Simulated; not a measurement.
How methods differ on C5H12S (tert-amyl mercaptan)

The species is C5H12S (18 atoms), meant as a singlet with charge 0. SMILES: `CCC(C)(C)S`. The shape is that of a PBE0-D4/def2-TZVP optimisation. This is one conformer, not always the lowest.

Quantity: the atomisation enthalpy at 298 K, in kJ/mol. The values are calculated. The thermal term (zero-point and 298 K enthalpy, harmonic and unscaled) is that of HF/3-21G; the spin-orbit lowering of the free atoms at 298 K, 2.0 kJ/mol by their spectra, is taken off.

**The experiment to reproduce.** CRC Handbook of Chemistry and Physics gives the atomisation enthalpy at 298 K of the gas as 6604 kJ/mol.

```
                               level                   kind  program  value (kJ/mol)  computed − measured  CPU time (all runs)
     HF/6-31G* (spherical functions)           Hartree–Fock  unnamed            4830                -1774                8.5 s
  SVWN5/6-31G* (spherical functions)                    LDA  unnamed            7529                 +925                 12 s
   BLYP/6-31G* (spherical functions)                    GGA  unnamed            6453                 -151                 18 s
 revPBE/6-31G* (spherical functions)                    GGA  unnamed            6439                 -165                 18 s
 r2SCAN/6-31G* (spherical functions)               meta-GGA  unnamed            6564                  -40                 35 s
    MP2/6-31G* (spherical functions)    perturbation theory  unnamed            6013                 -591                 11 s
CCSD(T)/6-31G* (spherical functions)  coupled cluster or CI  unnamed            5973                 -631                 98 s
   CCSD/6-31G* (spherical functions)  coupled cluster or CI  unnamed            5921                 -683                 63 s
```

Nearest: r2SCAN/6-31G* (spherical functions) (-40 kJ/mol); farthest: HF/6-31G* (spherical functions) (-1774 kJ/mol). Computed less measured by kind, in kJ/mol (of the ab initio rows, those in 6-31G*): Hartree–Fock -1774; LDA +925; GGA -165 to -151; meta-GGA -40; perturbation theory -591; coupled cluster or CI -683 to -631. In a finite basis correlated wave-function methods underbind, so their errors here aren't those of the basis-set limit. CPU times are rough (shared hosts).

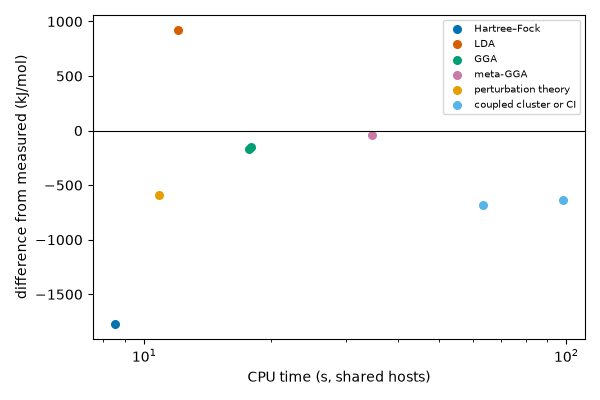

Difference from the measured value against processor time, one point a level.

Run times: 30 timed runs behind this took 0.04 s to 3 min of wall time each (median 0.59 s), on one thread of Arm Neoverse V1. Launch command of the longest: `dft run job.yaml --threads 1 --pin off --max-ram 3480MiB --events-out events.jsonl --progress --plain --runs-dir runs`. The machines were shared, so the times are rough. The program was a development build.
